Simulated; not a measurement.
GdCo3B2 (6 atoms in the cell), run with an electronic-structure code.

```
crystal:
  lattice:
    - [5.028625270197, 0.0, 0.0]
    - [-2.514312635098, 4.354917230103, 0.0]
    - [0.0, 0.0, 3.0078053018]
  atoms:
    - { symbol: Gd, position: [0.0, 0.0, 0.0], spin: 7.0 }
    - { symbol: Co, position: [0.5, 0.0, 0.5], spin: 1.5 }
    - { symbol: Co, position: [0.5, 0.5, 0.5], spin: 1.5 }
    - { symbol: Co, position: [0.0, 0.5, 0.5], spin: 1.5 }
    - { symbol: B, position: [0.3333333333333, 0.6666666666667, 0.0] }
    - { symbol: B, position: [0.6666666666667, 0.3333333333333, 0.0] }
basis:
  ecutwfc: 420
  ecutrho_ratio: 4
kpoints:
  mp_grid: { grid: [6, 6, 10] }
hamiltonian:
  xc: pbe
scf:
  occupations: { method: gaussian, width: 0.05 }
  max_iter: 100
output:
  forces: true
  stress: true
magnetization:
  spin_polarized: true
  initial_magnetization: 40
```

Run as:
```bash
dft run input.yaml --threads 4 --pin off --max-ram 8192MiB --backend cpu --events-out ev --progress --plain --runs-dir out
```

### Will this run converge, and how?

It converged, after 15 iterations. The residual comes down, with one marked jump up, by a factor of about 6, at step 4. The input holds an odd setting (an impossible spin). The SCF closed; whether the result suffers can't be told from this run alone.

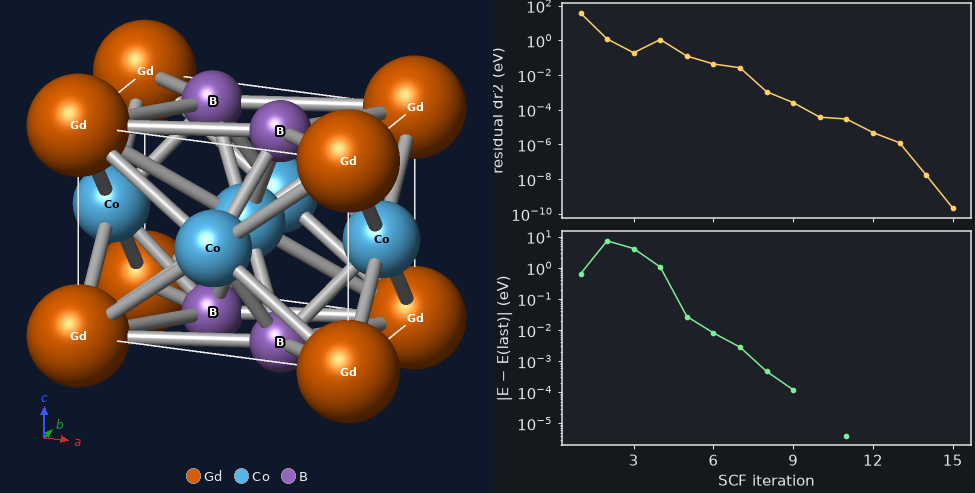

Beside the plot: the structure in its conventional cell.

SCF iterations of a calculation: density residual dr2, distance of the Harris–Foulkes energy from its last value. Energy differences below 3 × 10⁻⁶ eV aren't drawn. dr2 is the charge part; the magnetisation has a residual of its own.

Timing: the run behind this (6 atoms in its input) took 9.3 s of wall time on 4 threads of Intel Xeon Gold 6455B (Sapphire Rapids), with a peak memory of 0.73 GiB. The host was shared, so the time is rough. The program was a development build.
